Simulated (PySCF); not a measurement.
Run report: C4H14N2Si, single-point calculation

- system: C4H14N2Si, SMILES CN(C)[SiH2]N(C)C
- method: RPA (PBE)/def2-SVP, RKS (PySCF 2.14.0)

The geometry comes from this level: PBE0-D4/def2-TZVP.

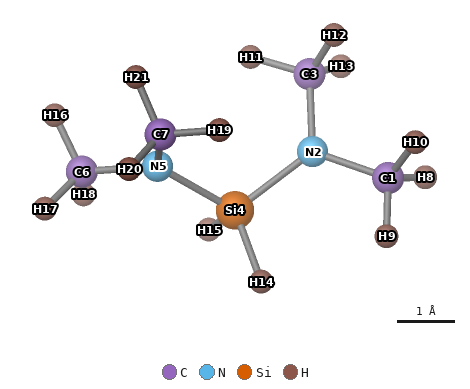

**Figure 1.** The structure (ball-and-stick view, seen at a tilt; atoms are numbered from 1 in the order of the input). Bond lengths as drawn: C–H 1.09 to 1.10 Å, C–N 1.44 Å, H–Si 1.49 Å and N–Si 1.71 Å.

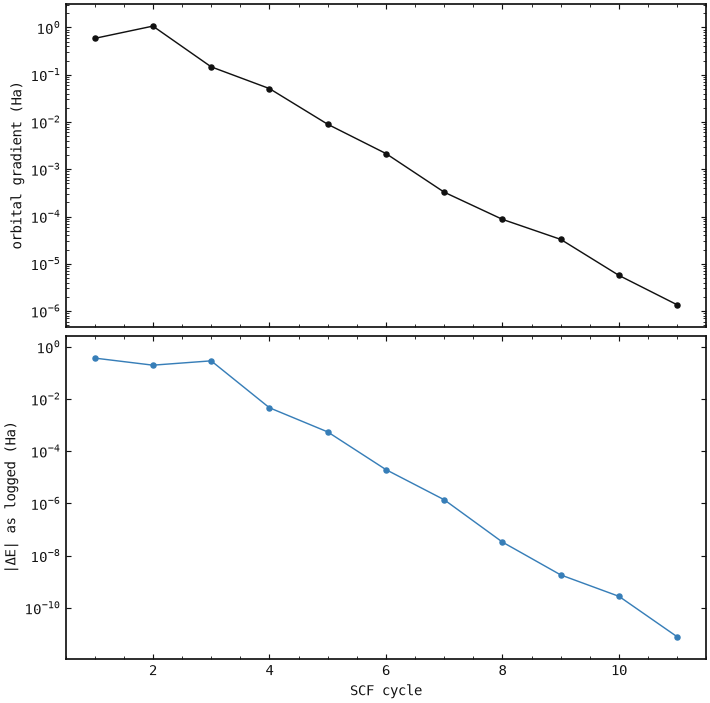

**Figure 2.** Convergence of the self-consistent field: orbital gradient and size of the energy change against the SCF cycle. The residual falls almost steadily, with no more than small rises.

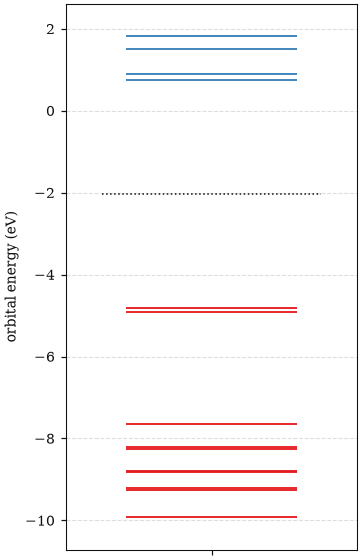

**Figure 3.** Orbital energies near the frontier (SCF reference); the dotted line parts filled from empty levels, and levels within 0.02 eV of each other stand side by side. Highest filled −4.81 eV, lowest empty 0.75 eV, 5.56 eV apart.

The input and output of the run follow.

**Input (calc.py)**
```python
from pyscf import gto, dft
from pyscf.gw.rpa import RPA

system = gto.M(
    atom='''
C        1.061960      -1.916750      -1.628160
N        0.400570      -0.742520      -1.123120
C        0.601640       0.434280      -1.930070
Si      -0.781910      -0.779030       0.116660
N       -0.570940       0.572760       1.148560
C       -1.662270       1.318740       1.717630
C        0.710850       0.873280       1.734350
H        0.700660      -2.201840      -2.627050
H        0.897470      -2.763070      -0.958680
H        2.145370      -1.753060      -1.707170
H        0.107140       1.294450      -1.473900
H        1.670160       0.672350      -2.018730
H        0.205720       0.311870      -2.948790
H       -0.587450      -2.122430       0.740340
H       -2.204240      -0.658920      -0.323860
H       -1.496600       2.399410       1.610240
H       -1.793680       1.113080       2.790020
H       -2.597140       1.069760       1.212130
H        1.497590       0.304170       1.234690
H        0.743470       0.633920       2.807280
H        0.951650       1.939540       1.627610
''',
    basis='def2-svp',
    max_memory=1860,
    verbose=4,
)

calc0 = dft.RKS(system)
calc0.xc = 'pbe'
calc0.conv_tol = 1e-10
calc0.grids.level = 5
calc0.kernel()
if not calc0.converged:
    calc0 = calc0.newton().run(calc0.mo_coeff, calc0.mo_occ)

rpa = RPA(calc0, frozen=11)
rpa.kernel()
e_exx = calc0.to_hf().energy_tot(calc0.make_rdm1())
e_tot = e_exx + rpa.e_corr
print('E = %.10f Eh' % e_tot)
```

Run as:
```bash
OMP_NUM_THREADS=1 python calc.py
```

**What the program printed**
```
PySCF version 2.14.0

[INPUT] num. atoms = 21
[INPUT] num. electrons = 66
[INPUT] charge = 0
[INPUT] spin (= nelec alpha-beta = 2S) = 0
[INPUT] symmetry False subgroup None
[INPUT] Mole.unit = angstrom
[INPUT] Symbol           X                Y                Z      unit          X                Y                Z       unit  Magmom
[INPUT]  1 C      1.061960000000  -1.916750000000  -1.628160000000 AA    2.006813555243  -3.622132549260  -3.076776486972 Bohr   0.0
[INPUT]  2 N      0.400570000000  -0.742520000000  -1.123120000000 AA    0.756967593717  -1.403159442012  -2.122389205022 Bohr   0.0
[INPUT]  3 C      0.601640000000   0.434280000000  -1.930070000000 AA    1.136934825583   0.820670261376  -3.647303701239 Bohr   0.0
[INPUT]  4 Si    -0.781910000000  -0.779030000000   0.116660000000 AA   -1.477595754059  -1.472153342820   0.220455449692 Bohr   0.0
[INPUT]  5 N     -0.570940000000   0.572760000000   1.148560000000 AA   -1.078920233559   1.082359535106   2.170463837630 Bohr   0.0
[INPUT]  6 C     -1.662270000000   1.318740000000   1.717630000000 AA   -3.141235045081   2.492057429509   3.245850283337 Bohr   0.0
[INPUT]  7 C      0.710850000000   0.873280000000   1.734350000000 AA    1.343311815647   1.650260030060   3.277446504139 Bohr   0.0
[INPUT]  8 H      0.700660000000  -2.201840000000  -2.627050000000 AA    1.324055506438  -4.160874570112  -4.964405015539 Bohr   0.0
[INPUT]  9 H      0.897470000000  -2.763070000000  -0.958680000000 AA    1.695972505013  -5.221445563002  -1.811642641098 Bohr   0.0
[INPUT] 10 H      2.145370000000  -1.753060000000  -1.707170000000 AA    4.054161735858  -3.312803279930  -3.226083748074 Bohr   0.0
[INPUT] 11 H      0.107140000000   1.294450000000  -1.473900000000 AA    0.202465256986   2.446155981943  -2.785267334996 Bohr   0.0
[INPUT] 12 H      1.670160000000   0.672350000000  -2.018730000000 AA    3.156144984204   1.270557359851  -3.814846819443 Bohr   0.0
[INPUT] 13 H      0.205720000000   0.311870000000  -2.948790000000 AA    0.388754458346   0.589348886468  -5.572405498856 Bohr   0.0
[INPUT] 14 H     -0.587450000000  -2.122430000000   0.740340000000 AA   -1.110119611876  -4.010811418561   1.399039839060 Bohr   0.0
[INPUT] 15 H     -2.204240000000  -0.658920000000  -0.323860000000 AA   -4.165409912811  -1.245178337998  -0.612006702702 Bohr   0.0
[INPUT] 16 H     -1.496600000000   2.399410000000   1.610240000000 AA   -2.828164118024   4.534227760543   3.042912594820 Bohr   0.0
[INPUT] 17 H     -1.793680000000   1.113080000000   2.790020000000 AA   -3.389563955110   2.103416354731   5.272373682059 Bohr   0.0
[INPUT] 18 H     -2.597140000000   1.069760000000   1.212130000000 AA   -4.907883307153   2.021553419015   2.290593727369 Bohr   0.0
[INPUT] 19 H      1.497590000000   0.304170000000   1.234690000000 AA    2.830034946887   0.574797995309   2.333225948739 Bohr   0.0
[INPUT] 20 H      0.743470000000   0.633920000000   2.807280000000 AA    1.404954681830   1.197935184884   5.304990354969 Bohr   0.0
[INPUT] 21 H      0.951650000000   1.939540000000   1.627610000000 AA    1.798357866442   3.665199407639   3.075737137603 Bohr   0.0

nuclear repulsion = 414.580952383919
number of shells = 86
number of NR pGTOs = 278
number of NR cGTOs = 172
basis = def2-svp
ecp = {}

******** <class 'pyscf.dft.rks.RKS'> ********
method = RKS
initial guess = minao
damping factor = 0
level_shift factor = 0
DIIS = <class 'pyscf.scf.diis.CDIIS'>
diis_start_cycle = 1
diis_space = 8
diis_damp = 0
SCF conv_tol = 1e-10
SCF conv_tol_grad = None
SCF max_cycles = 50
direct_scf = True
direct_scf_tol = 1e-13
XC library pyscf.dft.libxc version 7.0.0
    S. Lehtola, C. Steigemann, M. J.T. Oliveira, and M. A.L. Marques.,  SoftwareX 7, 1–5 (2018)
XC functionals = pbe
    J. P. Perdew, K. Burke, and M. Ernzerhof.,  Phys. Rev. Lett. 77, 3865 (1996)
    J. P. Perdew, K. Burke, and M. Ernzerhof.,  Phys. Rev. Lett. 78, 1396 (1997)
    J. P. Perdew, K. Burke, and M. Ernzerhof.,  Phys. Rev. Lett. 77, 3865 (1996)
    J. P. Perdew, K. Burke, and M. Ernzerhof.,  Phys. Rev. Lett. 78, 1396 (1997)
radial grids:
    Treutler-Ahlrichs [JCP 102, 346 (1995); DOI:10.1063/1.469408] (M4) radial grids

becke partition: Becke, JCP 88, 2547 (1988); DOI:10.1063/1.454033
pruning grids: <function nwchem_prune>
grids dens level: 5
symmetrized grids: False
atomic radii adjust function: <function treutler_atomic_radii_adjust>
small_rho_cutoff = 0
Set gradient conv threshold to 1e-05
Initial guess from minao.
tot grids = 629256
init E= -559.325941965099
  HOMO = -0.268507195004637  LUMO = -0.022410781173917  gap/eV = 6.69662
cycle= 1 E= -558.955622158085  delta_E= 0.37  |g|= 0.588  |ddm|= 4.43
  HOMO = -0.0847338415783722  LUMO = 0.058212449094952  gap/eV = 3.88977
cycle= 2 E= -558.757413968577  delta_E= 0.198  |g|= 1.07  |ddm|= 2.26
  HOMO = -0.179888955516198  LUMO = 0.0297800931721337  gap/eV = 5.70539
cycle= 3 E= -559.047787055972  delta_E= -0.29  |g|= 0.147  |ddm|= 1.62
  HOMO = -0.174840656230213  LUMO = 0.0277764598333214  gap/eV = 5.51349
cycle= 4 E= -559.052409619671  delta_E= -0.00462  |g|= 0.051  |ddm|= 0.18
  HOMO = -0.176750887688469  LUMO = 0.0279414769537683  gap/eV = 5.56996
cycle= 5 E= -559.052958249338  delta_E= -0.000549  |g|= 0.00896  |ddm|= 0.0457
  HOMO = -0.176614617885573  LUMO = 0.0277705632074543  gap/eV = 5.56160
cycle= 6 E= -559.052977919091  delta_E= -1.97e-05  |g|= 0.00215  |ddm|= 0.0124
  HOMO = -0.176772304043656  LUMO = 0.0277175216068017  gap/eV = 5.56445
cycle= 7 E= -559.052979303988  delta_E= -1.38e-06  |g|= 0.000327  |ddm|= 0.00368
  HOMO = -0.17674088366115  LUMO = 0.0277353902818778  gap/eV = 5.56408
cycle= 8 E= -559.052979336908  delta_E= -3.29e-08  |g|= 8.7e-05  |ddm|= 0.000603
  HOMO = -0.176744770719016  LUMO = 0.0277338526364836  gap/eV = 5.56415
cycle= 9 E= -559.052979338732  delta_E= -1.82e-09  |g|= 3.28e-05  |ddm|= 0.000108
  HOMO = -0.176746373122436  LUMO = 0.0277326166522784  gap/eV = 5.56416
cycle= 10 E= -559.052979339007  delta_E= -2.75e-10  |g|= 5.66e-06  |ddm|= 3.76e-05
  HOMO = -0.176746708576715  LUMO = 0.0277325148043293  gap/eV = 5.56416
cycle= 11 E= -559.052979339015  delta_E= -7.73e-12  |g|= 1.35e-06  |ddm|= 7.53e-06
  HOMO = -0.176746473779246  LUMO = 0.027732552617147  gap/eV = 5.56416
Extra cycle  E= -559.052979339014  delta_E= 6.82e-13  |g|= 1.79e-06  |ddm|= 3.91e-06
converged SCF energy = -559.052979339014

******** <class 'pyscf.gw.rpa.RPA'> ********
method = RPA
nocc = 22  nmo = 161
frozen orbitals = 11
mem_avail = 730.40  mem_blk = 0.24  auxlen = 546

******** <class 'pyscf.df.df.DF'> ********
auxbasis = auxmol.basis = {'N': 'def2-svp-ri', 'H': 'def2-svp-ri', 'C': 'def2-svp-ri', 'Si': 'def2-svp-ri'}
Lowest orbital energy difference:  2.0448e-01
E(RPA) = -558.598245014925  E_corr = -1.70523855879174  E_hf = -556.893006456133
E = -558.8346108379 Eh
```

**Key numbers**

```json
{"quantity": "outcome", "value": "converged"}
{"quantity": "total energy", "value": "−558.834611 hartree"}
{"quantity": "SCF energy", "value": "−559.052979 hartree"}
{"quantity": "correlation energy", "value": "−1.705239 hartree"}
{"quantity": "basis functions", "value": "172"}
{"quantity": "HOMO of the SCF reference", "value": "−4.81 eV"}
{"quantity": "LUMO of the SCF reference", "value": "0.75 eV"}
{"quantity": "hardware", "value": "1 thread of Arm Neoverse V1, 24 GiB of memory available, shared host"}
{"quantity": "wall time", "value": "2.3 min"}
{"quantity": "peak memory", "value": "1.5 GiB"}
```
